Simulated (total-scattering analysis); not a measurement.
# Heating rock-salt LiCl: what happens to the pair distribution function

512 atoms of rock-salt LiCl were heated step by step at zero pressure. The method: classical molecular dynamics, Lennard-Jones and Coulomb ion parameters for SPC/E (Joung and Cheatham, J. Phys. Chem. B 112, 9020 (2008)), full charges. On the left stands the X-ray G(r) at four temperatures, each an average over 5.2 ps, on the right the mean square displacement along one direction. The run at 1100 K is left out, neither a sound crystal nor a full liquid.

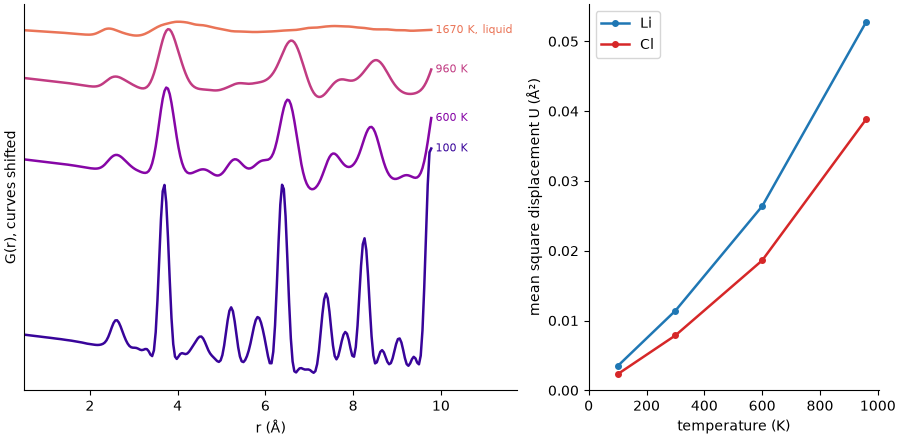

The peaks of G(r) are the distances between atoms; small ripples between them can come from the limited range of Q. Heating makes them wider and lower, since every atom swings further: U of Li grows from 0.011 Å² at 300 K to 0.053 Å² at 960 K. Over that range T rises 3.2-fold and U between 4.6-fold (Li) and 4.9-fold (Cl), more than in proportion, since the vibrations aren't quite harmonic. The motion is classical, so U goes to zero with the temperature; real atoms keep their zero-point motion. The crystal still holds at 960 K, and the run at 1670 K is liquid. A periodic crystal has no surface where melting could begin and overheats, so these runs only say that the potential's melting point lies below 1670 K.

Unless a measurement is named, the values are calculated.

Measured cost: 82 s on 1 thread of Arm Neoverse V2, shared host (LAMMPS, dynamics of 58122 steps in all, LiCl, 512 atoms).
